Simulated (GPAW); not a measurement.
## Local fields in the dielectric function of RbBr (Fm-3m)

What do local fields and a kernel do to the response of RbBr (Fm-3m)?

Calculated with GPAW 26.7.0; PBE and many-body steps on it, plane waves.

The database entry behind the starting cell differs from later determinations by our own check (about 0.5 % short), so it need not match the best structure at ambient conditions.

## (1) Starting point

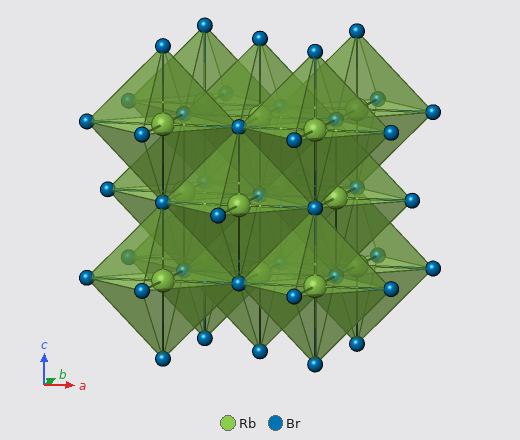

Start, viewed slightly off an axis; rubidium green, bromine blue. This picture shows the conventional cell, with its axes. Some periodic images of atoms are drawn too.

Structure file:

```cif
data_structure
_symmetry_space_group_name_H-M 'P 1'
_symmetry_Int_Tables_number 1
_cell_length_a 4.8465
_cell_length_b 4.8465
_cell_length_c 4.8465
_cell_angle_alpha 60.000
_cell_angle_beta 60.000
_cell_angle_gamma 60.000
_cell_volume 80.50
loop_
_atom_site_label
_atom_site_type_symbol
_atom_site_fract_x
_atom_site_fract_y
_atom_site_fract_z
_atom_site_occupancy
Rb1 Rb 0.00000 0.00000 0.00000 1
Br2 Br 0.50000 0.50000 0.50000 1
```

The cell and positions come from the Crystallography Open Database and are kept as given unless a step says otherwise.

## (2) Empty states on the mesh, 8×8×8 mesh, 107 bands

This step: GPAW 26.7.0; DFT, PBE, plane waves, PAW.

The sums over transitions need many empty states on a uniform mesh; this step solves for them.

run.py

```python
import json
import numpy as np
from gpaw.mpi import world
from gpaw import GPAW

calc = GPAW('gs.gpw').fixed_density(kpts={'size': (8, 8, 8), 'gamma': True},
    nbands=124,
    convergence={'bands': 107},
    txt='nscf.txt')
calc.write('full.gpw', mode='all')
res = {}
kpts = calc.get_ibz_k_points()
res['kpts'] = kpts
res['eigenvalues'] = [calc.get_eigenvalues(kpt=k) for k in range(len(kpts))]
res['n_electrons'] = calc.get_number_of_electrons()

if world.rank == 0:
    with open('result.json', 'w') as f:
        json.dump(res, f, default=lambda x: x.tolist())
```

Launch:

```bash
mpirun -n 4 gpaw python run.py
```

Numbers of over 12 decimals in the logs are rounded to 6 here.

The log of the run:

```text
Diagonalizing LCAO Hamiltonian
Converting LCAO to pw mode
convergence criteria:
- Maximum integral of absolute [eigenst]ate change: 4e-08 eV^2 / valence electron
maximum number of iterations: 100

SCF iterations
|iter     |     time |      energy | eigst |  dens |
|iter:   1|  |             | +4.27 |       |
|iter:   2|  |             | +3.08 |       |
|iter:   3|  |             | +1.94 |       |
[...]
|iter:  12|  |             | -6.92 |       |
|iter:  13|  |             | -7.38 |       |
|iter:  14|  |             | -7.83c|       |
SCF steps: 14
  __  _  _
 | _ |_)|_||  |
 |__||  | ||/\| - 26.7.0

Input parameters:
  mode=PW(ecut=450.000000),
  convergence={'bands': 107},
  gpts=array([24, 24, 24]),
  kpts=MonkhorstPack(size=(8, 8, 8), gamma=True),
  maxiter=100,
  nbands=124,
  occupations=Occupations(name='fermi-dirac', width=0.001, fixmagmom=False),
  parallel={},
  xc=XC(name='PBE')
# Writing to full.gpw (mode='all')
  [... matrices ...]

timing:  # [seconds]
  Total: 0.230  # ━━━━━━━━━━━━━━━━━━━━━━━━━━━━━━━━━━━━━━━━━━━━━━━━━━━━━━━━━━━
```

The job ended after 67 s (4 MPI ranks of Intel Xeon Platinum 8488C (Sapphire Rapids), shared host; peak memory 0.82 GiB).

Numbers from this step:

- gap: 4.368 eV
- k of the valence top: 0, 0, 0
- k of the conduction bottom: 0, 0, 0
- least direct gap: 4.368 eV
- k points computed: 29
- lowest point of the top converged band, above the valence top: 61.4677 eV

On this mesh the gap is 4.368 eV.

## (3) RPA response

The response function is computed on a frequency grid, with local fields up to the given cutoff.

This step: linear response, RPA, on PBE, plane waves, PAW.

run.py

```python
import json
import numpy as np
from gpaw.mpi import world
from gpaw.response.df import DielectricFunction

df = DielectricFunction('full.gpw',
    ecut=50,
    nbands=107,
    eta=0.2,
    frequencies={'type': 'nonlinear', 'domega0': 0.05, 'omega2': 10.0},
    intraband=False,
    txt='df.txt')
res = {'optical': {}, 'eels': []}
for d in 'x':
    y0, y = df.get_dielectric_function(direction=d, xc='RPA', filename=None)
    res['optical'][d] = [y0.real, y0.imag, y.real, y.imag]
res['w'] = df.get_frequencies()
for q_c in [[0.125, 0, 0], [0.25, 0, 0], [0.5, 0, 0], [0.75, 0, 0], [1.25, 0, 0]]:
    res['eels'].append(df.get_eels_spectrum(q_c=q_c, xc='RPA', filename=None))

if world.rank == 0:
    with open('result.json', 'w') as f:
        json.dump(res, f, default=lambda x: x.tolist())
```

Launch:

```bash
mpirun -n 4 gpaw python run.py
```

The log of the run:

```text
Using integrator: PointIntegrator
NonLinearFrequencyDescriptor(from 0.000 to 90.317 eV, 382 points)
Nonperiodic BCs:  [False False False]
Using integrator: PointIntegrator
NonLinearFrequencyDescriptor(from 0.000 to 90.317 eV, 382 points)
Nonperiodic BCs:  [False False False]

Calculating chi0 body with:
    Ground state adapter containing:
    Number of spins: 1
    Number of kpoints: 512
    Number of irreducible kpoints: 29
    Number of completely occupied states: 8
    Number of partially occupied states: 8
    Occupied states memory: 1.6875 M / cpu

    Linear response parametrization:
    q_c: [0.0, 0.0, 0.0]
    Number of frequency points: 382
    Planewave cutoff: 50.0
    Number of bands: 107
    Number of planewaves: 59
    Broadening (eta): 0.2
    comm.size: 4
    kncomm.size: 4
    blockcomm.size: 1

    Memory estimate of potentially large arrays:
        chi0_wGG: 20.290253 M / cpu
Integrating chi0 body.

Symmetries of q_c:
    Direct symmetries (Uq -> q): 48
    Indirect symmetries (TUq -> q): 0
In total 48 allowed symmetries.

  [... matrices ...]
29 groups of equivalent kpoints. 94.3359375% reduction.

Integral kind: spectral function

Calculating chi0 optical extensions with:
    Ground state adapter containing:
    Number of spins: 1
    Number of kpoints: 512
    Number of irreducible kpoints: 29
    Number of completely occupied states: 8
    Number of partially occupied states: 8
    Occupied states memory: 1.6875 M / cpu

    Linear response parametrization:
    Number of frequency points: 382
    Planewave cutoff: 50.0
    Number of bands: 107
    Number of planewaves: 59
    Broadening (eta): 0.2
Integrating chi0 head and wings.

Symmetries of q_c:
    Direct symmetries (Uq -> q): 48
    Indirect symmetries (TUq -> q): 0
In total 48 allowed symmetries.

  [... matrices ...]
29 groups of equivalent kpoints. 94.3359375% reduction.

Integral kind: spectral function wings

Calculating chi0 body with:
    Ground state adapter containing:
    Number of spins: 1
    Number of kpoints: 512
    Number of irreducible kpoints: 29
    Number of completely occupied states: 8
    Number of partially occupied states: 8
    Occupied states memory: 1.6875 M / cpu

    Linear response parametrization:
    q_c: [0.125, 0.0, 0.0]
    Number of frequency points: 382
    Planewave cutoff: 50.0
    Number of bands: 107
    Number of planewaves: 62
    Broadening (eta): 0.2
    comm.size: 4
    kncomm.size: 4
    blockcomm.size: 1

    Memory estimate of potentially large arrays:
        chi0_wGG: 22.406128 M / cpu
Integrating chi0 body.

Symmetries of q_c:
    Direct symmetries (Uq -> q): 6
    Indirect symmetries (TUq -> q): 0
In total 6 allowed symmetries.

  [... matrices ...]
120 groups of equivalent kpoints. 76.5625% reduction.

Integral kind: spectral function

[... 4 further calls ...]
```

Wall time 70 s (4 MPI ranks); peak memory 1.2 GiB; 4.7 min of CPU time.

Numbers from this step:

| Property | Result |
| --- | --- |
| ε at zero frequency | 2.355 |
| the same without local fields | 2.815 |

The static value is 2.36.

The ε₂ has structure finer than the step of the table below, so its rows give means over 2 eV, whole bins alone (the curve runs from 0 to 39.8 eV). Peaks (eV: height): xx, no local fields 7.2: 3.54, 9.2: 3.98, 14.6: 2.13, 17.6: 2.18; xx, local fields 7.4: 2.43, 9.4: 2.51, 16.0: 1.43.

RPA, broadening 0.2 eV. Table of ε₂ by photon energy; means over each step:

| photon energy (eV) | xx, no local fields | xx, local fields |
| --- | --- | --- |
| 2 | 0.0255 | 0.0181 |
| 4 | 0.225 | 0.180 |
| 6 | 1.82 | 1.19 |
| 8 | 2.68 | 1.73 |
| 10 | 2.46 | 2.06 |
| 12 | 0.928 | 0.836 |
| 14 | 1.35 | 0.580 |
| 16 | 1.42 | 1.16 |
| 18 | 1.68 | 0.898 |
| 20 | 1.08 | 0.750 |
| 22 | 0.465 | 0.688 |
| 24 | 0.290 | 0.530 |
| 26 | 0.232 | 0.378 |
| 28 | 0.182 | 0.329 |
| 30 | 0.123 | 0.314 |
| 32 | 0.0785 | 0.232 |
| 34 | 0.0566 | 0.174 |
| 36 | 0.0517 | 0.144 |
| 38 | 0.0392 | 0.132 |

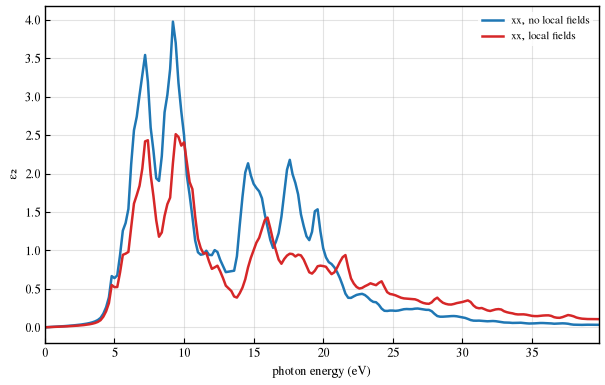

ε₂, plotted against photon energy.

The loss function, xx has structure finer than the step of the table below, so its rows give means over 2.5 eV, whole bins alone (the curve runs from 0 to 39.8 eV). Peaks (eV: height): 11.00: 0.781, 16.60: 0.648, 18.80: 0.720, 22.00: 1.01, 24.40: 0.931, 28.40: 0.625, 30.60: 0.644.

Optical limit, local fields. The loss function, xx by energy loss; means over each step:

| energy loss (eV) | loss function, xx |
| --- | --- |
| 2.5 | 0.00428 |
| 5.0 | 0.0527 |
| 7.5 | 0.220 |
| 10.0 | 0.423 |
| 12.5 | 0.574 |
| 15.0 | 0.317 |
| 17.5 | 0.601 |
| 20.0 | 0.634 |
| 22.5 | 0.800 |
| 25.0 | 0.770 |
| 27.5 | 0.586 |
| 30.0 | 0.543 |
| 32.5 | 0.421 |
| 35.0 | 0.285 |
| 37.5 | 0.231 |

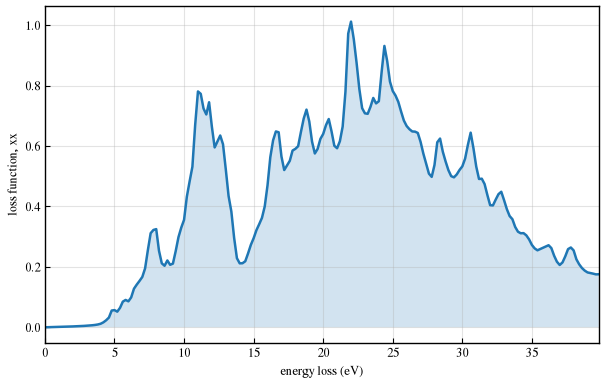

Loss function, xx against energy loss.

The -Im 1/eps(q) has structure finer than the step of the table below, so its rows give means over 2.5 eV, whole bins alone (the curve runs from 0 to 39.8 eV). Peaks (eV: height): q = 0.198 1/A 11.00: 0.741, 18.80: 0.718, 22.00: 1.01, 24.40: 0.926; q = 0.397 1/A 11.60: 0.711, 18.80: 0.698, 22.00: 0.955, 24.40: 0.905; q = 0.794 1/A 16.40: 0.658, 18.40: 0.685, 22.00: 0.838, 24.40: 0.790; q = 1.191 1/A 12.80: 0.309, 22.00: 0.716, 24.40: 0.675; q = 1.985 1/A 30.60: 0.380.

RPA, local fields; q along the first reciprocal vector. -Im 1/eps(q) against energy loss; means over each step:

| energy loss (eV) | q = 0.198 1/A | q = 0.397 1/A | q = 0.794 1/A | q = 1.191 1/A | q = 1.985 1/A |
| --- | --- | --- | --- | --- | --- |
| 2.5 | 0.00407 | 0.00360 | 0.00253 | 0.00165 | 6.7e-4 |
| 5.0 | 0.0487 | 0.0390 | 0.0176 | 0.00844 | 0.00376 |
| 7.5 | 0.215 | 0.199 | 0.145 | 0.0844 | 0.0323 |
| 10.0 | 0.408 | 0.376 | 0.270 | 0.161 | 0.0577 |
| 12.5 | 0.572 | 0.536 | 0.411 | 0.255 | 0.0671 |
| 15.0 | 0.331 | 0.358 | 0.389 | 0.304 | 0.0992 |
| 17.5 | 0.607 | 0.611 | 0.592 | 0.448 | 0.132 |
| 20.0 | 0.640 | 0.636 | 0.594 | 0.492 | 0.213 |
| 22.5 | 0.801 | 0.775 | 0.704 | 0.613 | 0.261 |
| 25.0 | 0.761 | 0.740 | 0.663 | 0.581 | 0.283 |
| 27.5 | 0.579 | 0.570 | 0.551 | 0.537 | 0.325 |
| 30.0 | 0.541 | 0.542 | 0.534 | 0.521 | 0.340 |
| 32.5 | 0.415 | 0.417 | 0.418 | 0.437 | 0.343 |
| 35.0 | 0.279 | 0.284 | 0.302 | 0.344 | 0.339 |
| 37.5 | 0.225 | 0.228 | 0.241 | 0.280 | 0.319 |

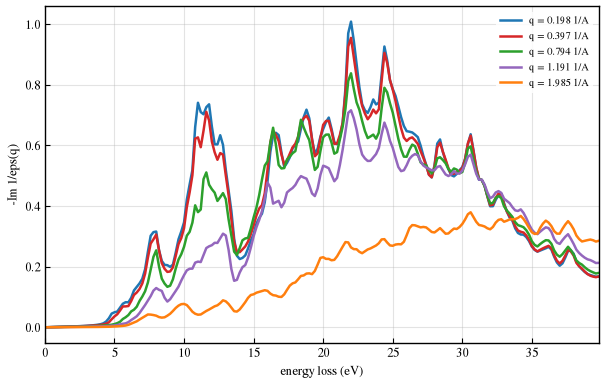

-Im 1/eps(q) against energy loss.

## (4) ALDA response

This step: linear response, ALDA, on PBE, plane waves, PAW.

run.py: that of step 3 with these lines changed.

```diff
@@ -14,7 +14,7 @@
 for d in 'x':
-    y0, y = df.get_dielectric_function(direction=d, xc='RPA', filename=None)
+    y0, y = df.get_dielectric_function(direction=d, xc='ALDA', filename=None)
     res['optical'][d] = [y0.real, y0.imag, y.real, y.imag]
 res['w'] = df.get_frequencies()
-for q_c in [[0.125, 0, 0], [0.25, 0, 0], [0.5, 0, 0], [0.75, 0, 0], [1.25, 0, 0]]:
-    res['eels'].append(df.get_eels_spectrum(q_c=q_c, xc='RPA', filename=None))
+for q_c in [[0.5, 0, 0]]:
+    res['eels'].append(df.get_eels_spectrum(q_c=q_c, xc='ALDA', filename=None))
```

Launch:

```bash
mpirun -n 4 gpaw python run.py
```

The log of the run:

```text
Using integrator: PointIntegrator
NonLinearFrequencyDescriptor(from 0.000 to 90.317 eV, 382 points)
Nonperiodic BCs:  [False False False]
Using integrator: PointIntegrator
NonLinearFrequencyDescriptor(from 0.000 to 90.317 eV, 382 points)
Nonperiodic BCs:  [False False False]

Calculating chi0 body with:
    Ground state adapter containing:
    Number of spins: 1
    Number of kpoints: 512
    Number of irreducible kpoints: 29
    Number of completely occupied states: 8
    Number of partially occupied states: 8
    Occupied states memory: 1.6875 M / cpu

    Linear response parametrization:
    q_c: [0.0, 0.0, 0.0]
    Number of frequency points: 382
    Planewave cutoff: 50.0
    Number of bands: 107
    Number of planewaves: 59
    Broadening (eta): 0.2
    comm.size: 4
    kncomm.size: 4
    blockcomm.size: 1

    Memory estimate of potentially large arrays:
        chi0_wGG: 20.290253 M / cpu
Integrating chi0 body.

Symmetries of q_c:
    Direct symmetries (Uq -> q): 48
    Indirect symmetries (TUq -> q): 0
In total 48 allowed symmetries.

  [... matrices ...]
29 groups of equivalent kpoints. 94.3359375% reduction.

Integral kind: spectral function

Calculating chi0 optical extensions with:
    Ground state adapter containing:
    Number of spins: 1
    Number of kpoints: 512
    Number of irreducible kpoints: 29
    Number of completely occupied states: 8
    Number of partially occupied states: 8
    Occupied states memory: 1.6875 M / cpu

    Linear response parametrization:
    Number of frequency points: 382
    Planewave cutoff: 50.0
    Number of bands: 107
    Number of planewaves: 59
    Broadening (eta): 0.2
Integrating chi0 head and wings.

Symmetries of q_c:
    Direct symmetries (Uq -> q): 48
    Indirect symmetries (TUq -> q): 0
[...]
(0,0)   1.00000000  0.99999733  yes
      (1,-1)  0.00000000  0.00000000  yes
      (1,0)   0.00000000  0.00000000  yes
[...]
In total: 1.000000 of the surface norm square is covered on average
      In total: 1.000000 of the surface norm square could be covered on average

    RSHE of atom 1
      (l,m)   max weight  avg weight  included
[...]
In total: 1.000000 of the surface norm square is covered on average
      In total: 1.000000 of the surface norm square could be covered on average

  [... matrices ...]

Calculating chi0 body with:
    Ground state adapter containing:
    Number of spins: 1
    Number of kpoints: 512
    Number of irreducible kpoints: 29
    Number of completely occupied states: 8
    Number of partially occupied states: 8
    Occupied states memory: 1.6875 M / cpu

    Linear response parametrization:
    q_c: [0.5, 0.0, 0.0]
    Number of frequency points: 382
    Planewave cutoff: 50.0
    Number of bands: 107
    Number of planewaves: 70
    Broadening (eta): 0.2
    comm.size: 4
    kncomm.size: 4
    blockcomm.size: 1

    Memory estimate of potentially large arrays:
        chi0_wGG: 28.561401 M / cpu
Integrating chi0 body.

Symmetries of q_c:
    Direct symmetries (Uq -> q): 12
    Indirect symmetries (TUq -> q): 0
In total 12 allowed symmetries.

  [... matrices ...]
65 groups of equivalent kpoints. 87.3046875% reduction.

Integral kind: spectral function

Calculating ALDA kernel
Calculating f(G)
    Calculating PAW corrections

    RSHE of atom 0
      (l,m)   max weight  avg weight  included
[...]
[... further lines of this kind ...]
      In total: 1.000000 of the surface norm square is covered on average
      In total: 1.000000 of the surface norm square could be covered on average

    RSHE of atom 1
      (l,m)   max weight  avg weight  included
[...]
(4,-2)  0.00000000  0.00000000  yes
      (4,-1)  0.00000000  0.00000000  yes
      In total: 1.000000 of the surface norm square is covered on average
      In total: 1.000000 of the surface norm square could be covered on average
```

It took 25 s on 4 MPI ranks; peak memory 1.3 GiB; 1.7 min of CPU time.

This step gave:

```
ε at zero frequency           : 2.527
the same without local fields : 2.815
```

The static value is 2.53.

The ε₂ has structure finer than the step of the table below, so its rows give means over 2.5 eV, whole bins alone (the curve runs from 0 to 39.8 eV). Peaks (eV: height): xx, no local fields 7.20: 3.54, 9.20: 3.98, 14.60: 2.13, 17.60: 2.18; xx, local fields 7.20: 2.76, 9.40: 2.93, 15.60: 1.61.

ALDA, broadening 0.2 eV. The ε₂ by photon energy; means over each step:

| photon energy (eV) | xx, no local fields | xx, local fields |
| --- | --- | --- |
| 2.5 | 0.0388 | 0.0353 |
| 5.0 | 0.779 | 0.796 |
| 7.5 | 2.67 | 1.99 |
| 10.0 | 2.38 | 2.01 |
| 12.5 | 0.871 | 0.680 |
| 15.0 | 1.64 | 1.20 |
| 17.5 | 1.58 | 0.924 |
| 20.0 | 1.05 | 0.875 |
| 22.5 | 0.415 | 0.664 |
| 25.0 | 0.236 | 0.424 |
| 27.5 | 0.204 | 0.342 |
| 30.0 | 0.121 | 0.277 |
| 32.5 | 0.0721 | 0.178 |
| 35.0 | 0.0540 | 0.127 |
| 37.5 | 0.0427 | 0.102 |

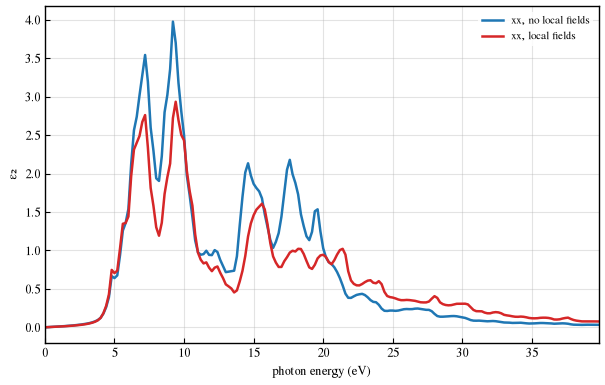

ε₂, plotted against photon energy.

## (5) RPA response, local-field cutoff (8×8×8 mesh, 107 bands, screening to 5 eV, broadening 0.2 eV)

This step: linear response, RPA, on PBE, plane waves, PAW.

run.py: that of step 4 with these lines changed.

```diff
@@ -6,3 +6,3 @@
 df = DielectricFunction('full.gpw',
-    ecut=50,
+    ecut=5,
     nbands=107,
@@ -14,3 +14,3 @@
 for d in 'x':
-    y0, y = df.get_dielectric_function(direction=d, xc='ALDA', filename=None)
+    y0, y = df.get_dielectric_function(direction=d, xc='RPA', filename=None)
     res['optical'][d] = [y0.real, y0.imag, y.real, y.imag]
@@ -18,3 +18,3 @@
 for q_c in [[0.5, 0, 0]]:
-    res['eels'].append(df.get_eels_spectrum(q_c=q_c, xc='ALDA', filename=None))
+    res['eels'].append(df.get_eels_spectrum(q_c=q_c, xc='RPA', filename=None))
```

Launch:

```bash
mpirun -n 4 gpaw python run.py
```

The log of the run:

```text
Using integrator: PointIntegrator
NonLinearFrequencyDescriptor(from 0.000 to 90.317 eV, 382 points)
Nonperiodic BCs:  [False False False]
Using integrator: PointIntegrator
NonLinearFrequencyDescriptor(from 0.000 to 90.317 eV, 382 points)
Nonperiodic BCs:  [False False False]

Calculating chi0 body with:
    Ground state adapter containing:
    Number of spins: 1
    Number of kpoints: 512
    Number of irreducible kpoints: 29
    Number of completely occupied states: 8
    Number of partially occupied states: 8
    Occupied states memory: 1.6875 M / cpu

    Linear response parametrization:
    q_c: [0.0, 0.0, 0.0]
    Number of frequency points: 382
    Planewave cutoff: 5.0
    Number of bands: 107
    Number of planewaves: 1
    Broadening (eta): 0.2
    comm.size: 4
    kncomm.size: 4
    blockcomm.size: 1

    Memory estimate of potentially large arrays:
        chi0_wGG: 0.00582886 M / cpu
Integrating chi0 body.

Symmetries of q_c:
    Direct symmetries (Uq -> q): 48
    Indirect symmetries (TUq -> q): 0
In total 48 allowed symmetries.

  [... matrices ...]
29 groups of equivalent kpoints. 94.3359375% reduction.

Integral kind: spectral function

Calculating chi0 optical extensions with:
    Ground state adapter containing:
    Number of spins: 1
    Number of kpoints: 512
    Number of irreducible kpoints: 29
    Number of completely occupied states: 8
    Number of partially occupied states: 8
    Occupied states memory: 1.6875 M / cpu

    Linear response parametrization:
    Number of frequency points: 382
    Planewave cutoff: 5.0
    Number of bands: 107
    Number of planewaves: 1
    Broadening (eta): 0.2
Integrating chi0 head and wings.

Symmetries of q_c:
    Direct symmetries (Uq -> q): 48
    Indirect symmetries (TUq -> q): 0
In total 48 allowed symmetries.

  [... matrices ...]
29 groups of equivalent kpoints. 94.3359375% reduction.

Integral kind: spectral function wings

Calculating chi0 body with:
    Ground state adapter containing:
    Number of spins: 1
    Number of kpoints: 512
    Number of irreducible kpoints: 29
    Number of completely occupied states: 8
    Number of partially occupied states: 8
    Occupied states memory: 1.6875 M / cpu

    Linear response parametrization:
    q_c: [0.5, 0.0, 0.0]
    Number of frequency points: 382
    Planewave cutoff: 5.0
    Number of bands: 107
    Number of planewaves: 2
    Broadening (eta): 0.2
    comm.size: 4
    kncomm.size: 4
    blockcomm.size: 1

    Memory estimate of potentially large arrays:
        chi0_wGG: 0.023315 M / cpu
Integrating chi0 body.

Symmetries of q_c:
    Direct symmetries (Uq -> q): 12
    Indirect symmetries (TUq -> q): 0
In total 12 allowed symmetries.

  [... matrices ...]
65 groups of equivalent kpoints. 87.3046875% reduction.

Integral kind: spectral function
```

Run time: 21 s. Hardware: 4 MPI ranks; peak memory 1 GiB.

This step gave:

```yaml
eps_at_zero_frequency: 2.815
the_same_without_local_fields: 2.815
```

The static value is 2.82.

(Part 1 of 2 ends here.)

[Paths, hosts, dates, memory and timing lines, banners, echoed tables and standing remarks are left out of the program output.]

[Logs are printed without paths, hosts, clocks, repeated set-up lines and the standing remarks that a program may print on its own settings, such as how far it seeks lower states.]

[Runs of the session that timed out or met a known fault of the program may be left out.]

[Hosts, paths, dates, database ids (printed as entryN), source tags and the programs' standing remarks are cut or masked in the printed files.]
